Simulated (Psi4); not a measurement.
# CH2N2 (cyanamide) at wB97X/def2-TZVP

What is the energy change on altering one bond length of CH2N2 (cyanamide) at wB97X/def2-TZVP? 

Program for the calculation: Psi4 1.11.

**What was measured.**

From NIST CCCBDB, for the gas: dipole moment 4.32 D.

How close the calculation comes is told below.

**1. The molecule**

CH2N2: 5 atoms, total charge 0, spin state singlet. As SMILES, `N#CN`. Geometry: relaxed at PBE0-D4/def2-TZVP.

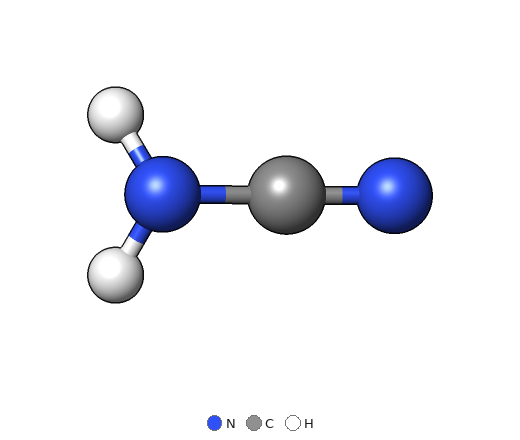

Viewed from a chosen angle; nitrogen blue, carbon grey, hydrogen white.

**2. A single-point energy at wB97X/def2-TZVP**

File job.in:

```
memory 2200 MB

molecule molecule1 {
  0 1
  N      0.84623826    -2.40093484     2.54264540
  C      0.40957924    -0.98980075     0.93796556
  N     -0.01504222     0.59307165    -0.98014425
  H     -1.70075351     0.38760173    -1.84558212
  H      0.45999713     2.41006221    -0.65492238
  units au
  symmetry c1
}

set {
  basis def2-TZVP
  puream true
  e_convergence 1e-09
  d_convergence 1e-08
  scf_type pk
  dft_radial_points 99
  dft_spherical_points 590
}

e, wfn = energy("wb97x", return_wfn=True)
oeprop(wfn, "LOWDIN_CHARGES", "WIBERG_LOWDIN_INDICES", "MULLIKEN_CHARGES", title="WB97X")
print_variables()
```

Started as:

```bash
$ psi4 -n 1 job.in job.out
```

job.out:

```text
[...]
  Running in c1 symmetry.
[...]
  Nuclear repulsion =   59.596520266627017
[...]
  Multiplicity = 1
[...]
  Nalpha       = 11
  Nbeta        = 11
[...]
    Number of basis functions: 105
[...]
   @RKS iter   1:  -148.61270434529442   -5.85989e-01   6.46359e-03 DIIS/ADIIS
[...]
   @RKS iter  11:  -148.80386408547764   -3.89946e-11   9.96347e-09 DIIS
[...]
    Orbital Energies [Eh]
    ---------------------
    Doubly Occupied:
       1A    -14.457926     2A    -14.381949     3A    -10.320220
       4A     -1.104863     5A     -1.014119     6A     -0.722512
       7A     -0.682844     8A     -0.526671     9A     -0.474399
      10A     -0.443845    11A     -0.383862
[...]
  @RKS Final Energy:  -148.80386408547764
   => Energetics <=
    Nuclear Repulsion Energy =             59.5965202666270173
    One-Electron Energy =                -318.4446058979154373
    Two-Electron Energy =                 124.0427628524578409
    DFT Exchange-Correlation Energy =     -13.9985413066470699
    Empirical Dispersion Energy =           0.0000000000000000
    VV10 Nonlocal Energy =                  0.0000000000000000
    Total Energy =                       -148.8038640854776702
[...]
 Multipole Moments:
 ------------------------------------------------------------------------------------
     Multipole            Electronic (a.u.)      Nuclear  (a.u.)        Total (a.u.)
 ------------------------------------------------------------------------------------
 L = 1.  Multiply by 2.5417464519 to convert [e a0] to [Debye]
 Dipole X            :          0.3243528           -0.9770188           -0.6526660
 Dipole Y            :         -0.8613855            2.1997462            1.3383606
 Dipole Z            :          0.8745201           -1.9634884           -1.0889683
 Magnitude           :                                                    1.8447314
[...]
  Mulliken Charges: (a.u.)
   Center  Symbol    Alpha    Beta     Spin     Total
       1     N     3.56300  3.56300  0.00000 -0.12600
       2     C     2.96655  2.96655  0.00000  0.06689
       3     N     3.74615  3.74615  0.00000 -0.49230
       4     H     0.36215  0.36215  0.00000  0.27571
       5     H     0.36215  0.36215  0.00000  0.27571
   Total alpha = 11.00000, Total beta = 11.00000, Total charge = -0.00000
  Lowdin Charges: (a.u.)
   Center  Symbol    Alpha    Beta     Spin     Total
       1     N     3.49472  3.49472  0.00000  0.01055
[...]
```

It took 18 s on 1 thread of AMD EPYC 7R43 (Zen 3), shared host; peak memory 0.94 GiB.

**3. The distorted shape: energy and gradient at wB97X/def2-TZVP**

File input.dat:

```
memory 2.2 GB

molecule mol {
  0 1
  N      0.515226    -1.521827     1.650041
  C      0.284156    -0.775087     0.800881
  N     -0.007960     0.313840    -0.518670
  H     -0.900000     0.205110    -0.976640
  H      0.243420     1.275350    -0.346570
  symmetry c1
  no_reorient
  no_com
}

set {
  basis                def2-TZVP
  puream               true
  e_convergence        1e-09
  d_convergence        1e-08
  scf_type             pk
  dft_radial_points    99
  dft_spherical_points 590
}

result = gradient("wb97x")
print_variables()
```

Started as:

```bash
$ psi4 -i input.dat -o output.dat -n 1
```

output.dat:

```text
[...]
  Running in c1 symmetry.
[...]
  Nuclear repulsion =   53.547370519131967
[...]
  Multiplicity = 1
[...]
  Nalpha       = 11
  Nbeta        = 11
[...]
    Number of basis functions: 105
[...]
   @RKS iter   1:  -148.53865962095637   -9.73529e-01   6.60782e-03 ADIIS/DIIS
[...]
   @RKS iter  12:  -148.73130266125290   -3.10649e-11   5.09735e-09 DIIS
[...]
    Orbital Energies [Eh]
    ---------------------
    Doubly Occupied:
       1A    -14.471953     2A    -14.411831     3A    -10.353170
       4A     -1.054490     5A     -1.012826     6A     -0.650151
       7A     -0.642734     8A     -0.495488     9A     -0.484333
      10A     -0.468154    11A     -0.406477
[...]
  @RKS Final Energy:  -148.73130266125290
   => Energetics <=
    Nuclear Repulsion Energy =             53.5473705191319667
    One-Electron Energy =                -306.4072772768107598
    Two-Electron Energy =                 117.9928243528857195
    DFT Exchange-Correlation Energy =     -13.8642202564598289
    Empirical Dispersion Energy =           0.0000000000000000
    VV10 Nonlocal Energy =                  0.0000000000000000
    Total Energy =                       -148.7313026612528972
[...]
 Multipole Moments:
 ------------------------------------------------------------------------------------
     Multipole            Electronic (a.u.)      Nuclear  (a.u.)        Total (a.u.)
 ------------------------------------------------------------------------------------
 L = 1.  Multiply by 2.5417464519 to convert [e a0] to [Debye]
 Dipole X            :         -9.3081147            8.6912624           -0.6168522
 Dipole Y            :         23.1666084          -21.9699011            1.1967072
 Dipole Z            :        -22.4593779           21.5460393           -0.9133386
 Magnitude           :                                                    1.6268996
[...]
  -Total Gradient:
     Atom            X                  Y                   Z
    ------   -----------------  -----------------  -----------------
       1        0.002343583069    -0.010466755699     0.013528696847
       2        0.027792385551    -0.078306085104     0.082572193351
       3       -0.034225357427     0.074804502497    -0.064971216768
       4        0.004245892840     0.009046632920    -0.014349883791
       5       -0.000161894729     0.004926485670    -0.016778122867
[...]
```

Wall time 30 s (1 thread of AMD EPYC 7R43 (Zen 3), shared host); peak memory 0.92 GiB.

**4. Outcome**

At wB97X/def2-TZVP:

| quantity | value |
| --- | --- |
| first shape: total energy | -148.80386 Eh |
| first shape: dipole moment | 4.69 D |
| first shape: HOMO energy | -10.45 eV |
| first shape: LUMO energy | 2.33 eV |
| first shape: HOMO–LUMO gap | 12.78 eV |
| distorted shape: total energy | -148.73130 Eh |
| distorted shape: dipole moment | 4.14 D |
| distorted shape: HOMO energy | -11.06 eV |
| distorted shape: LUMO energy | 0.79 eV |
| distorted shape: HOMO–LUMO gap | 11.85 eV |
| distorted shape: largest force on an atom | 6.024 eV/Å |
| energy change with the C2–N3 bond stretched from 1.335 to 1.736 Å | 1.974 eV |

What this shows: With the C2–N3 bond stretched from 1.335 to 1.736 Å the energy rises by 1.97 eV (191 kJ/mol). The first shape isn't relaxed at this level, so the change isn't measured from a minimum. Mulliken charges (first shape) run from -0.49 on N3 to +0.28 on H4. Experiment gives 4.32 D for the dipole moment (NIST CCCBDB), so the computed value is 0.37 D (9 %) too high.
